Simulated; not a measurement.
# CH2Si (triplet): the correlation ladder, 6-31G

How much of the correlation energy of CH2Si (triplet) does each wave-function method recover here?

Program: an electronic-structure code, Gaussian basis. Level of theory: 6-31G, core rule «outside noble gas», up to 6 orbitals frozen. These are calculated values, not measurements.

Plan: UHF; CCSD(T) on ROHF; CCSD(T) on UHF; BCCD(T) on ROHF; CISD; CCSDT(Q) on ROHF; CCSDT(Q) on UHF; CISDTQ; CCSDTQ on ROHF; CCSDTQ on UHF; CASSCF and MRCISD+Q, 10 electrons in 10 orbitals; CASSCF and NEVPT2, 10 electrons in 10 orbitals; Full CI.

4 further runs of the same task are left out: 4 set aside as unsound or not needed.

## (1) What is computed

The geometry is a PBE0/def2-TZVP stationary point (not a proven minimum) of the parent state, kept for this charge and spin.

4 atoms, charge 0, spin multiplicity 3.

Atoms are counted from 1 here; the program's logs count them from 0.

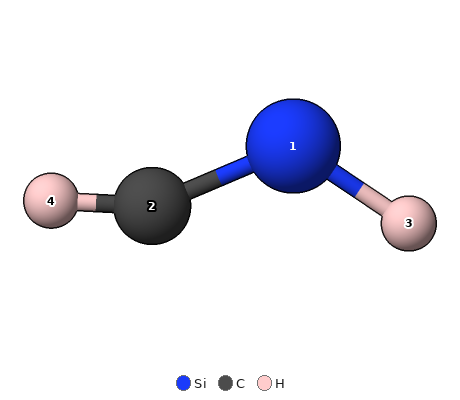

The geometry (silicon blue, carbon dark grey, hydrogen pink); atoms are numbered from 1 in the order of the file.

As a file:

```xyz
4
charge 0, multiplicity 3
Si    0.0000   -0.1011    0.5000
C     0.0000    0.1650   -1.1148
H     0.0000    0.9957    1.4983
H     0.0000   -0.1455   -2.1475
```

In the tables R marks a restricted open-shell determinant and U an unrestricted one; 'valence' is the active space of 10 electrons in 10 orbitals; energies count from the table's Hartree-Fock row.

## (2) UHF

in.yaml

```yaml
crystal:
  periodic: [false, false, false]
  atoms:
    - {symbol: Si, position_ang: [0.000000, -0.101057, 0.500037]}
    - {symbol: C, position_ang: [0.000000, 0.164958, -1.114795]}
    - {symbol: H, position_ang: [0.000000, 0.995702, 1.498344]}
    - {symbol: H, position_ang: [0.000000, -0.145469, -2.147521]}
basis:
  gaussian: {orbitals: 6-31G}
magnetization: {spin_polarized: true, initial_magnetization: 2}
hamiltonian: {xc: hf}
output: {orbitals: {seedname: orbitals}}
```

The run is started by

```console
$ dft run in.yaml --threads 1 --pin off --events-out ev --progress --plain --max-ram 4096MiB --backend cpu
```

The program printed:

```text
Functional definition: HF
  name "HF"
  cite "Fock, Z. Phys. 61, 126 (1930) doi:10.1007/BF01340294"
  parent pbe
  exchange = exact_x
  correlation = 0
331 factors; integrals over basis functions are off by at most 2.5e-4 eV
mean field evaluation 1: about -8916.4902 eV, gradient 1.0e1 eV
mean field evaluation 2: about -8916.4932 eV, gradient 1.0e1 eV
mean field evaluation 4: about -8917.4242 eV, gradient 1.8e0 eV
mean field evaluation 8: about -8917.6395 eV, gradient 1.5e-1 eV
mean field evaluation 16: about -8917.7592 eV, gradient 1.0e0 eV
mean field evaluation 32: about -8917.2544 eV, gradient 2.7e0 eV
mean field evaluation 64: about -8917.6132 eV, gradient 6.1e-2 eV
mean field evaluation 96: about -8914.7332 eV, gradient 1.6e0 eV
mean field evaluation 128: about -8917.5307 eV, gradient 3.2e-1 eV
mean field evaluation 160: about -8917.6406 eV, gradient 1.2e-5 eV
mean field -8917.80098052 eV, -327.7231413317 hartree, gradient 2.3e-5 eV, S^2 2.310880; 6 other end points of the search recorded, 0 dependent functions left out
reference -8917.80098052 eV, -327.7231413317 hartree; 12, 10 occupied and 14, 16 virtual orbitals, 331 factors
Total energy: -8917.80098052 eV, -327.7231413317 hartree
```

Wall time 0.55 s (1 thread of AMD EPYC 7R13, shared host).

From the report: ⟨S²⟩ of the determinant 2.311 (pure triplet: 2.00).

## (3) CCSD(T) on ROHF

in.yaml: that of step 2 with these lines changed.

```diff
@@ -9,4 +9,3 @@
   gaussian: {orbitals: 6-31G}
-magnetization: {spin_polarized: true, initial_magnetization: 2}
-hamiltonian: {xc: hf}
-output: {orbitals: {seedname: orbitals}}
+magnetization: {spin_polarized: false, initial_magnetization: 2}
+correlation: {method: ccsd_t, electrons: outside_noble_gas}
```

The command is unchanged.

The program printed, shortened:

```text
Functional definition: HF
  name "HF"
  cite "Fock, Z. Phys. 61, 126 (1930) doi:10.1007/BF01340294"
  parent pbe
[...]
331 factors; integrals over basis functions are off by at most 2.5e-4 eV
[...]
mean field -8917.44866828 eV, -327.7101940955 hartree, gradient 1.1e-6 eV, S^2 2.000000; 9 other end points of the search recorded, 0 dependent functions left out
[...]
determinant -8917.44866828 eV, -327.7101940955 hartree, with singles and doubles -8921.41368663 eV, -327.8559058322 hartree
determinant -8917.40590976 eV, -327.7086227490 hartree, with singles and doubles -8921.10951175 eV, -327.8447276116 hartree
determinant -8915.70459026 eV, -327.6461004103 hartree, with singles and doubles -8919.86985330 eV, -327.7991710039 hartree
determinant -8914.80726440 eV, -327.6131242933 hartree, with singles and doubles -8918.35568649 eV, -327.7435263998 hartree
determinant -8917.44866828 eV, -327.7101940955 hartree, with singles and doubles -8921.42557769 eV, -327.8563428205 hartree
determinant -8917.40590976 eV, -327.7086227490 hartree, with singles and doubles -8921.11079139 eV, -327.8447746374 hartree
6 core orbitals not correlated: weight in the atoms' cores, before any rotation towards them, 1.000 or more for the frozen orbitals, at most 0.000 for the correlated occupied ones
reference -8917.44866828 eV, -327.7101940955 hartree; 6, 4 occupied and 14, 16 virtual orbitals, 331 factors
second order -3.10479147 eV of doubles, -0.03409445 eV of singles
cycle   1  -3.97691382 eV  change   -4.4e-6 eV  update   4.9e-6
perturbative correction -0.14277904 eV, -0.0052470330 hartree
Total energy: -8921.56836114 eV, -327.8615900156 hartree
```

It took 2.3 s on 1 thread of AMD EPYC 7R13, shared host.

From the report: correlation -4.1197 eV; T1 0.018; largest double amplitude 0.20.

## (4) CCSD(T) on UHF

in.yaml: that of step 3 with these lines changed.

```diff
@@ -9,3 +9,3 @@
   gaussian: {orbitals: 6-31G}
-magnetization: {spin_polarized: false, initial_magnetization: 2}
+magnetization: {spin_polarized: true, initial_magnetization: 2}
 correlation: {method: ccsd_t, electrons: outside_noble_gas}
```

Same command.

The program printed, shortened:

```text
Functional definition: HF
  name "HF"
  cite "Fock, Z. Phys. 61, 126 (1930) doi:10.1007/BF01340294"
  parent pbe
[...]
331 factors; integrals over basis functions are off by at most 2.5e-4 eV
[...]
mean field -8917.80098052 eV, -327.7231413317 hartree, gradient 1.8e-6 eV, S^2 2.310879; 18 other end points of the search recorded, 0 dependent functions left out
determinant -8917.80098052 eV, -327.7231413317 hartree, with singles and doubles -8921.23838391 eV, -327.8494635762 hartree
determinant -8917.64063824 eV, -327.7172488615 hartree, with singles and doubles -8921.10956120 eV, -327.8447294287 hartree
determinant -8917.61295354 eV, -327.7162314673 hartree, with singles and doubles -8921.38387800 eV, -327.8548103855 hartree
determinant -8917.51495903 eV, -327.7126302358 hartree, with singles and doubles -8921.39414158 eV, -327.8551875650 hartree
[...]
determinant -8917.64063824 eV, -327.7172488615 hartree, with singles and doubles -8921.11094267 eV, -327.8447801969 hartree
determinant -8917.61295354 eV, -327.7162314673 hartree, with singles and doubles -8921.41417841 eV, -327.8559239048 hartree
determinant -8917.51495903 eV, -327.7126302358 hartree, with singles and doubles -8921.42627923 eV, -327.8563686018 hartree
determinant -8917.50711249 eV, -327.7123418805 hartree, with singles and doubles -8921.42522981 eV, -327.8563300364 hartree
6 core orbitals not correlated: weight in the atoms' cores, before any rotation towards them, 1.000 or more for the frozen orbitals, at most 0.000 for the correlated occupied ones
reference -8917.51495903 eV, -327.7126302358 hartree; 6, 4 occupied and 14, 16 virtual orbitals, 331 factors
second order -2.85630727 eV of doubles, -0.00000000 eV of singles
cycle   1  -3.91131782 eV  change    2.4e-6 eV  update   3.3e-6
perturbative correction -0.14242209 eV, -0.0052339153 hartree
Total energy: -8921.56869895 eV, -327.8616024298 hartree
```

Run time: 2.6 s. Hardware: 1 thread of AMD EPYC 7R13, shared host.

From the report: ⟨S²⟩ of the determinant 2.174 (pure triplet: 2.00); correlation -4.0537 eV; T1 0.057; largest double amplitude 0.21.

## (5) BCCD(T) on ROHF

in.yaml: that of step 4 with these lines changed.

```diff
@@ -9,3 +9,3 @@
   gaussian: {orbitals: 6-31G}
-magnetization: {spin_polarized: true, initial_magnetization: 2}
-correlation: {method: ccsd_t, electrons: outside_noble_gas}
+magnetization: {spin_polarized: false, initial_magnetization: 2}
+correlation: {method: bccd_t, electrons: outside_noble_gas}
```

The command is unchanged.

The program printed, shortened:

```text
Functional definition: HF
  name "HF"
  cite "Fock, Z. Phys. 61, 126 (1930) doi:10.1007/BF01340294"
  parent pbe
[...]
331 factors; integrals over basis functions are off by at most 2.5e-4 eV
[...]
mean field -8917.44866828 eV, -327.7101940955 hartree, gradient 1.1e-6 eV, S^2 2.000000; 9 other end points of the search recorded, 0 dependent functions left out
[...]
determinant -8917.44866828 eV, -327.7101940955 hartree, with singles and doubles -8921.41368663 eV, -327.8559058322 hartree
determinant -8917.40590976 eV, -327.7086227490 hartree, with singles and doubles -8921.10951175 eV, -327.8447276116 hartree
determinant -8915.70459026 eV, -327.6461004103 hartree, with singles and doubles -8919.86985330 eV, -327.7991710039 hartree
determinant -8914.80726440 eV, -327.6131242933 hartree, with singles and doubles -8918.35568649 eV, -327.7435263998 hartree
determinant -8917.44866828 eV, -327.7101940955 hartree, with singles and doubles -8921.42557769 eV, -327.8563428205 hartree
determinant -8917.40590976 eV, -327.7086227490 hartree, with singles and doubles -8921.11079139 eV, -327.8447746374 hartree
6 core orbitals not correlated: weight in the atoms' cores, before any rotation towards them, 1.000 or more for the frozen orbitals, at most 0.000 for the correlated occupied ones
reference -8917.44866828 eV, -327.7101940955 hartree; 6, 4 occupied and 14, 16 virtual orbitals, 331 factors
second order -3.10479147 eV of doubles, -0.03409445 eV of singles
cycle   1  -3.96660253 eV  change    1.0e-2 eV  update   6.1e-3
[...]
cycle  14  -3.96547103 eV  change    4.5e-6 eV  update   1.8e-6
perturbative correction -0.15034741 eV, -0.0055251655 hartree
Total energy: -8921.56448672 eV, -327.8614476334 hartree
```

Run time: 2.7 s. Hardware: 1 thread of AMD EPYC 7R13, shared host.

From the report: correlation -4.1158 eV; largest double amplitude 0.21.

## (6) CISD

in.yaml: that of step 5 with these lines changed.

```diff
@@ -10,2 +10,2 @@
 magnetization: {spin_polarized: false, initial_magnetization: 2}
-correlation: {method: bccd_t, electrons: outside_noble_gas}
+correlation: {active_space: {ras: {orbitals: [4, 2, 14], electrons: 10, max_holes: 2, max_particles: 2}, fixed_orbitals: true}}
```

Launched as before.

The program printed:

```text
Functional definition: HF
  name "HF"
  cite "Fock, Z. Phys. 61, 126 (1930) doi:10.1007/BF01340294"
  parent pbe
  exchange = exact_x
  correlation = 0
331 factors; integrals over basis functions are off by at most 2.5e-4 eV
mean field evaluation 1: about -8916.4316 eV, gradient 1.3e1 eV
mean field evaluation 2: about -8916.4343 eV, gradient 1.3e1 eV
mean field evaluation 4: about -8917.1816 eV, gradient 2.5e0 eV
mean field evaluation 8: about -8917.4054 eV, gradient 2.8e-1 eV
mean field evaluation 16: about -8917.4490 eV, gradient 1.5e-1 eV
mean field evaluation 32: about -8917.4028 eV, gradient 2.3e-1 eV
mean field evaluation 64: about -8917.4465 eV, gradient 7.3e-2 eV
mean field -8917.44866828 eV, -327.7101940955 hartree, gradient 1.1e-6 eV, S^2 2.000000; 8 other end points of the search recorded, 0 dependent functions left out
reference -8917.44866828 eV, -327.7101940955 hartree; 12, 10 occupied and 14, 16 virtual orbitals, 331 factors
state -8921.13863155 eV, -327.8457977444 hartree
Total energy: -8921.13863155 eV, -327.8457977444 hartree
```

It took 1.4 s on 1 thread of AMD EPYC 7R13, shared host.

From the report: 15,592 determinants.

## (7) CCSDT(Q) on ROHF

in.yaml: that of step 6 with these lines changed.

```diff
@@ -10,2 +10,2 @@
 magnetization: {spin_polarized: false, initial_magnetization: 2}
-correlation: {active_space: {ras: {orbitals: [4, 2, 14], electrons: 10, max_holes: 2, max_particles: 2}, fixed_orbitals: true}}
+correlation: {method: ccsdt_q, electrons: outside_noble_gas}
```

Same command.

The program printed, shortened:

```text
Functional definition: HF
  name "HF"
  cite "Fock, Z. Phys. 61, 126 (1930) doi:10.1007/BF01340294"
  parent pbe
[...]
564 factors; integrals over basis functions are off by at most 6.1e-8 eV
[...]
mean field -8917.44877153 eV, -327.7101978898 hartree, gradient 1.2e-6 eV, S^2 2.000000; 9 other end points of the search recorded, 0 dependent functions left out
[...]
determinant -8917.44877153 eV, -327.7101978898 hartree, with singles and doubles -8921.41379466 eV, -327.8559098022 hartree
determinant -8917.40602427 eV, -327.7086269570 hartree, with singles and doubles -8921.10963232 eV, -327.8447320425 hartree
determinant -8915.70472067 eV, -327.6461052029 hartree, with singles and doubles -8919.87002616 eV, -327.7991773563 hartree
determinant -8914.80740746 eV, -327.6131295507 hartree, with singles and doubles -8918.35583438 eV, -327.7435318346 hartree
determinant -8917.44877153 eV, -327.7101978898 hartree, with singles and doubles -8921.42568629 eV, -327.8563468116 hartree
determinant -8917.40602427 eV, -327.7086269570 hartree, with singles and doubles -8921.11091097 eV, -327.8447790321 hartree
6 core orbitals not correlated: weight in the atoms' cores, before any rotation towards them, 1.000 or more for the frozen orbitals, at most 0.000 for the correlated occupied ones
reference -8917.44877153 eV, -327.7101978898 hartree; 6, 4 occupied and 14, 16 virtual orbitals, 564 factors
second order -3.10482766 eV of doubles, -0.03409456 eV of singles
cycle   1  -3.54886950 eV  change   -4.1e-1 eV  update   7.9e-2
[...]
cycle  26  -4.17217490 eV  change   -3.7e-7 eV  update   1.6e-7
perturbative correction -0.01381803 eV, -0.0005078032 hartree
Total energy: -8921.63476446 eV, -327.8640302926 hartree
```

Wall time 9 s (1 thread of AMD EPYC 7R13, shared host).

From the report: correlation -4.1860 eV; T1 0.017; largest double amplitude 0.32.

## (8) CCSDT(Q) on UHF

in.yaml: that of step 7 with these lines changed.

```diff
@@ -9,3 +9,3 @@
   gaussian: {orbitals: 6-31G}
-magnetization: {spin_polarized: false, initial_magnetization: 2}
+magnetization: {spin_polarized: true, initial_magnetization: 2}
 correlation: {method: ccsdt_q, electrons: outside_noble_gas}
```

The command is unchanged.

The program printed, shortened:

```text
Functional definition: HF
  name "HF"
  cite "Fock, Z. Phys. 61, 126 (1930) doi:10.1007/BF01340294"
  parent pbe
[...]
564 factors; integrals over basis functions are off by at most 6.1e-8 eV
[...]
mean field -8917.80109383 eV, -327.7231454954 hartree, gradient 1.9e-6 eV, S^2 2.310883; 18 other end points of the search recorded, 0 dependent functions left out
determinant -8917.80109383 eV, -327.7231454954 hartree, with singles and doubles -8921.23849974 eV, -327.8494678326 hartree
determinant -8917.64074990 eV, -327.7172529648 hartree, with singles and doubles -8921.10968069 eV, -327.8447338199 hartree
determinant -8917.61305960 eV, -327.7162353650 hartree, with singles and doubles -8921.38398432 eV, -327.8548142924 hartree
determinant -8917.51506944 eV, -327.7126342930 hartree, with singles and doubles -8921.39424820 eV, -327.8551914833 hartree
[...]
determinant -8917.61305960 eV, -327.7162353650 hartree, with singles and doubles -8921.41428703 eV, -327.8559278964 hartree
determinant -8917.51506944 eV, -327.7126342930 hartree, with singles and doubles -8921.42638831 eV, -327.8563726105 hartree
determinant -8917.50721777 eV, -327.7123457496 hartree, with singles and doubles -8921.42533911 eV, -327.8563340529 hartree
6 core orbitals not correlated: weight in the atoms' cores, before any rotation towards them, 1.000 or more for the frozen orbitals, at most 0.000 for the correlated occupied ones
reference -8917.51506944 eV, -327.7126342930 hartree; 6, 4 occupied and 14, 16 virtual orbitals, 564 factors
second order -2.85630806 eV of doubles, -0.00000000 eV of singles
cycle   1  -3.28393710 eV  change   -4.3e-1 eV  update   9.1e-2
[...]
cycle  27  -4.10812103 eV  change    1.6e-7 eV  update   1.1e-7
perturbative correction -0.01366795 eV, -0.0005022879 hartree
Total energy: -8921.63685842 eV, -327.8641072442 hartree
```

It took 11 s on 1 thread of AMD EPYC 7R13, shared host.

From the report: ⟨S²⟩ of the determinant 2.174 (pure triplet: 2.00); correlation -4.1218 eV; T1 0.057; largest double amplitude 0.34.

## (9) CISDTQ

in.yaml: that of step 8 with these lines changed.

```diff
@@ -9,3 +9,3 @@
   gaussian: {orbitals: 6-31G}
-magnetization: {spin_polarized: true, initial_magnetization: 2}
-correlation: {method: ccsdt_q, electrons: outside_noble_gas}
+magnetization: {spin_polarized: false, initial_magnetization: 2}
+correlation: {active_space: {ras: {orbitals: [4, 2, 14], electrons: 10, max_holes: 4, max_particles: 4}, fixed_orbitals: true}}
```

The run is started by

```console
$ dft run in.yaml --threads 2 --pin off --events-out ev --progress --plain --max-ram 24576MiB --backend cuda --devices 0, --max-vram 18GiB
```

The program printed:

```text
Functional definition: HF
  name "HF"
  cite "Fock, Z. Phys. 61, 126 (1930) doi:10.1007/BF01340294"
  parent pbe
  exchange = exact_x
  correlation = 0
331 factors; integrals over basis functions are off by at most 2.5e-4 eV
mean field evaluation 1: about -8916.4316 eV, gradient 1.3e1 eV
mean field evaluation 2: about -8916.4343 eV, gradient 1.3e1 eV
mean field evaluation 4: about -8917.1815 eV, gradient 2.5e0 eV
mean field evaluation 8: about -8917.4054 eV, gradient 2.8e-1 eV
mean field evaluation 16: about -8917.4490 eV, gradient 1.5e-1 eV
mean field evaluation 32: about -8917.4028 eV, gradient 2.3e-1 eV
mean field evaluation 64: about -8917.4465 eV, gradient 7.3e-2 eV
mean field -8917.44866828 eV, -327.7101940955 hartree, gradient 1.1e-6 eV, S^2 2.000000; 8 other end points of the search recorded, 0 dependent functions left out
reference -8917.44866828 eV, -327.7101940955 hartree; 12, 10 occupied and 14, 16 virtual orbitals, 331 factors
state -8921.61048072 eV, -327.8631378816 hartree
Total energy: -8921.61048072 eV, -327.8631378816 hartree
```

Run time: 9.5 s. Hardware: 1 × H100 (card shared with other runs) with 2 threads of AMD EPYC 7R13, shared host; peak host memory 0.78 GiB.

From the report: 2,462,214 determinants.

## (10) CCSDTQ on ROHF

in.yaml: that of step 9 with these lines changed.

```diff
@@ -10,2 +10,2 @@
 magnetization: {spin_polarized: false, initial_magnetization: 2}
-correlation: {active_space: {ras: {orbitals: [4, 2, 14], electrons: 10, max_holes: 4, max_particles: 4}, fixed_orbitals: true}}
+correlation: {method: ccsdtq, electrons: outside_noble_gas}
```

The command is unchanged.

The program printed, shortened:

```text
Functional definition: HF
  name "HF"
  cite "Fock, Z. Phys. 61, 126 (1930) doi:10.1007/BF01340294"
  parent pbe
[...]
564 factors; integrals over basis functions are off by at most 6.1e-8 eV
[...]
mean field -8917.44877153 eV, -327.7101978898 hartree, gradient 1.2e-6 eV, S^2 2.000000; 9 other end points of the search recorded, 0 dependent functions left out
[...]
determinant -8917.44877153 eV, -327.7101978898 hartree, with singles and doubles -8921.41379816 eV, -327.8559099308 hartree
determinant -8917.40602427 eV, -327.7086269569 hartree, with singles and doubles -8921.10963307 eV, -327.8447320701 hartree
determinant -8915.70472067 eV, -327.6461052028 hartree, with singles and doubles -8919.87001834 eV, -327.7991770690 hartree
determinant -8914.80740746 eV, -327.6131295507 hartree, with singles and doubles -8918.35583581 eV, -327.7435318872 hartree
determinant -8917.44877153 eV, -327.7101978898 hartree, with singles and doubles -8921.42568952 eV, -327.8563469305 hartree
determinant -8917.40602427 eV, -327.7086269569 hartree, with singles and doubles -8921.11091139 eV, -327.8447790475 hartree
6 core orbitals not correlated: weight in the atoms' cores, before any rotation towards them, 1.000 or more for the frozen orbitals, at most 0.000 for the correlated occupied ones
reference -8917.44877153 eV, -327.7101978898 hartree; 6, 4 occupied and 14, 16 virtual orbitals, 564 factors
second order -3.10482766 eV of doubles, -0.03409456 eV of singles
cycle   1  -3.54887054 eV  change   -4.1e-1 eV  update   7.9e-2
[...]
cycle  26  -4.18282179 eV  change    8.3e-7 eV  update   4.5e-7
Total energy: -8921.63159332 eV, -327.8639137553 hartree
```

Run time: 25 s. Hardware: 1 × H100 (card shared with other runs) with 2 threads of AMD EPYC 7R13, shared host; peak host memory 0.87 GiB.

From the report: correlation -4.1828 eV; T1 0.017; largest double amplitude 0.33.

(Part 1 of 2 ends here.)
